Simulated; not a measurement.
# Heat capacity of YAs from its phonons

YAs (space group Fm3̄m, No. 225), with a = 5.748 Å. The phonons behind the curve were computed with PBEsol from force constants that density-functional perturbation theory gave on 4 × 4 × 4 wavevectors (a plane-wave cutoff of 420 eV and 12 × 12 × 12 k-points), at the computed lattice constants.

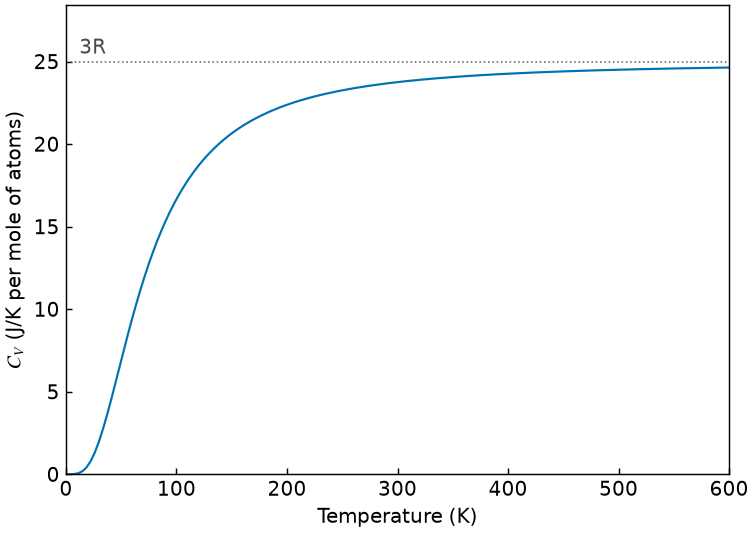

At 300 K the heat capacity is 23.8 J/K per mole of atoms, 95 % of the classical 3R = 24.9. It passes half of the classical value at 74 K. The highest phonon frequency is 228 cm⁻¹, which corresponds to 327 K: far below that temperature the stiffest modes are hardly excited. The calculation is harmonic and at constant volume, so a measured heat capacity at constant pressure lies somewhat higher at high temperature.

Measured cost: 4.3 min on 4 threads of Arm Neoverse V2, shared host (DFPT phonons, PBEsol, YAs, 2 atoms, k-mesh 12×12×12, cutoff 420 eV, q-mesh 4×4×4).
